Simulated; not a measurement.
# F_i in K₂TiF₆ by PBEsol and r²SCAN

An F interstitial, placed in a void with 5 neighbours (F_i) in K₂TiF₆ (P3̄m1), in a supercell of 54 atoms, run with PBEsol and with r²SCAN, both on PBEsol geometries, the first with 2 × 2 × 2 k-points, the second with 1 × 1 × 1 k-points. Chemical potentials are those of the pure elements in each functional. For F this is the F-rich limit, where the defect costs the least; other conditions shift all charge states alike. Each panel has its own valence edge at zero. The table lists the levels that lie inside the gap in both.

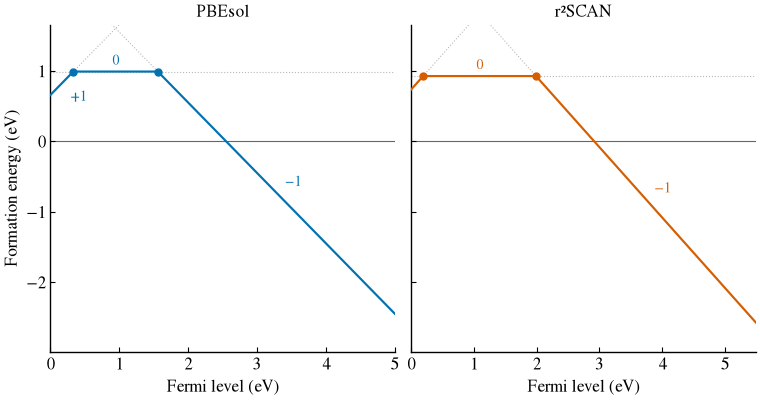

| level above the valence edge (eV) | PBEsol | r²SCAN |
| --- | --- | --- |
| ε(+1/0) | 0.33 | 0.19 |
| ε(0/−1) | 1.56 | 1.99 |
| gap | 5.01 | 5.49 |

The gap opens from 5.01 eV in PBEsol to 5.49 eV in r²SCAN. Through the gap the lowest state goes +1 → 0 → −1 in both. Of the levels inside both gaps, counted from each one's valence edge, ε(0/−1) moves the most, up by 0.43 eV. The k-points differ too, so differences of a tenth of an eV needn't come from the functional. Charge states from +1 to −1 were run. Only this site was run; in some charge states another one may be lower. Levels within about 0.2 eV of a band edge can't be told from shallow ones in a cell of 54 atoms. Where a line runs below zero the crystal would take up the defect until the Fermi level has moved. Dotted lines continue the other charge states.

Values given without a source come from calculations.

Measured cost of this study's runs, whether or not they are used above, all on 4 threads of Arm Neoverse V1, shared host:

| run | level | formula | atoms | charge | k-mesh | cutoff | runs | wall time |
| --- | --- | --- | --- | --- | --- | --- | --- | --- |
| relaxation of atoms | PBEsol | K12Ti6F37 | 55 | -1 to +1 | 1×1×1 | 420 eV | 2 | 2.5 to 2.8 min each |
| relaxation of atoms | PBEsol, spin-polarised | K12Ti6F37 | 55 | 0 to +1 | 1×1×1 | 420 eV | 2 | 4.1 to 7.9 min each |
| relaxation of atoms | PBEsol | K2TiF6 | 27 | 0 | 1×1×2 | 420 eV | 1 | 4.8 s |
| SCF and bands | PBEsol | K2TiF6 | 9 | 0 | 6×6×6 | 420 eV | 2 | 9.9 to 11 s each |
| SCF, from a saved state | PBEsol | K12Ti6F37 | 55 | -1 to +1 | 2×2×2 | 420 eV | 2 | 61 to 65 s each |
| SCF, from a saved state | PBEsol, spin-polarised | K12Ti6F37 | 55 | 0 | 2×2×2 | 420 eV | 3 | 4.1 to 4.6 min each |
| SCF and fields at the nuclei, from a saved state | PBEsol, spin-polarised | K12Ti6F37 | 55 | 0 to +1 | 2×2×2 | 420 eV | 2 | 2.4 min each |
| SCF | PBEsol | K2TiF6 | 27 | 0 | 2×2×4 | 420 eV | 1 | 11 s |
| place-levels (post-processing) | PBEsol | K12Ti6F37 | 55 | 0 | – | – | 1 | 0.52 s |
| SCF | r2SCAN | K12Ti6F37 | 55 | -1 to +1 | 1×1×1 | 500 eV | 2 | 28 to 31 s each |
| SCF | r2SCAN, spin-polarised | K12Ti6F37 | 55 | 0 to +1 | 1×1×1 | 500 eV | 2 | 92 to 99 s each |
| SCF | r2SCAN | K2TiF6 | 27 | 0 | 1×1×2 | 500 eV | 1 | 8.1 s |
| SCF and bands | r2SCAN | K2TiF6 | 9 | 0 | 6×6×6 | 500 eV | 1 | 20 s |
| place-levels (post-processing) | r2SCAN | K12Ti6F37 | 55 | 0 | – | – | 1 | 0.29 s |

Each time is that of one step. Some steps read the files of earlier runs, which need not all be listed here.
